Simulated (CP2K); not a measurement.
System: FeGe₂, space group I4/mcm (No. 140).

The given structure:
```yaml
crystal:
  lattice:
    - [4.85050, 0.00000, 0.00000]
    - [-2.37266, 4.23058, 0.00000]
    - [-1.23892, -2.11529, 4.18545]
  atoms:
    - { symbol: Ge, position: [0.84511, 0.34511, 0.19021] }
    - { symbol: Ge, position: [0.65489, 0.84511, 0.50000] }
    - { symbol: Ge, position: [0.34511, 0.15489, 0.50000] }
    - { symbol: Ge, position: [0.15489, 0.65489, 0.80979] }
    - { symbol: Fe, position: [0.25000, 0.25000, 0.00000] }
    - { symbol: Fe, position: [0.75000, 0.75000, 0.00000] }
```

Method: DFT in Gaussian orbitals with a plane-wave density, collinear spins; energies at scaled volumes of the given cell, shape and fractions fixed, counted from the fit's minimum, third-order Birch-Murnaghan fit (CP2K 2026.2). Level: PBEsol, collinear spin.

k mesh 7×7×7; occupations Fermi–Dirac; smearing width 0.05 eV; potentials GTH PBE with UZH TZVP basis; density cutoff 6803 eV; program settings ngrids 4, basis sets Ge TZVP-MOLOPT-PBE-GTH-q4, basis sets Fe TZVP-MOLOPT-PBE-GTH-q16, cutoff ry 500 Ry, rel cutoff ry 60 Ry.

Predict the energy against volume. The volume takes the values 13.46, 13.74, 14.03, 14.31, 14.60, 14.89, 15.17 Å³/atom.

A third-order Birch–Murnaghan fit gives V0 = 14.29 Å³/atom, B0 = 127 GPa and B′ = 6.5. The energy is 22.72 meV/atom at volume 13.46 Å³/atom and 18.52 meV/atom at 15.17 Å³/atom; the lowest computed point is at volume 14.31 Å³/atom (0.04 meV/atom).

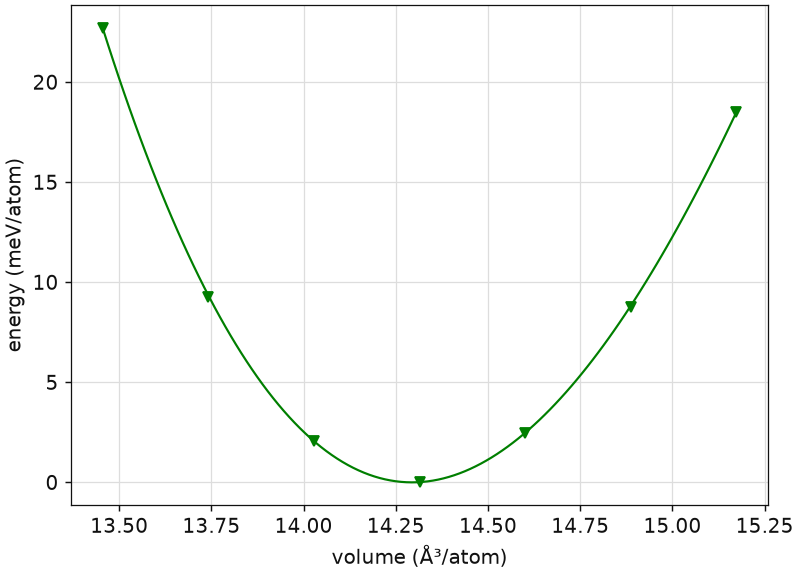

Note: shape and atomic fractions are frozen while scaling, which makes layered, chain and framework solids too stiff.

Cost: the PBEsol equation of state behind this (6 atoms in its input) took 19 min of wall time on 3 threads of Arm Neoverse V1. The host was shared with other jobs, which can slow a run.
